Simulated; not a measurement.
# Bands of AgBr along high-symmetry lines

AgBr, cubic, space group F4̄3m (No. 216), with a = 6.029 Å. The bands below were computed with LDA (a plane-wave cutoff of 1170 eV and 8 × 8 × 8 k-points). Dots are the computed points. Zero is the top of the valence band.

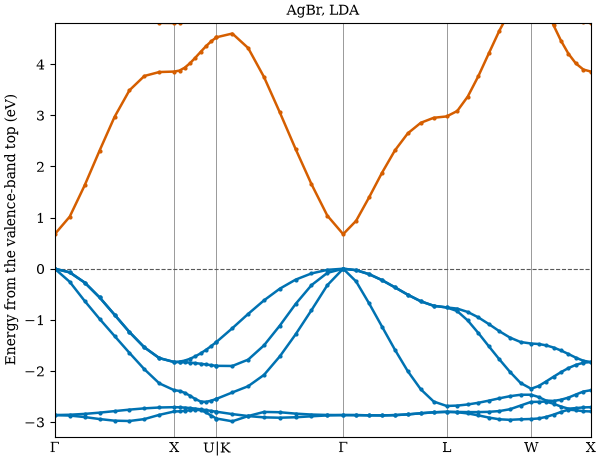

Both band edges lie at Γ on this path. The gap is 0.68 eV and direct on this path, to within 0.01 eV. The uppermost set of filled bands, five in number, spans 3.0 eV on these lines. LDA as a rule gives too small a gap, so the measured one is probably larger. The run leaves out spin–orbit coupling, which splits some of these bands by up to a few tenths of an eV. AgBr normally takes another structure (Fm3̄m).

```
point  highest filled (eV)  lowest empty (eV)  difference (eV)
    Γ                 0.00               0.68             0.68
    X                −1.82               3.86             5.68
    U                −1.43               4.53             5.96
    K                −1.43               4.53             5.96
    L                −0.76               2.98             3.74
    W                −1.46               5.38             6.85
```

Some of these levels lie outside the frame of the plot.

The run (SCF, dense-mesh levels and bands, from a saved state, LDA, AgBr, 2 atoms, k-mesh 8×8×8, cutoff 1170.1 eV, dense mesh 14×14×14) took 24 s on 4 threads of Intel Xeon at 2.50GHz (Skylake/Cascade Lake), shared host. The earlier runs whose files it reads are not counted.
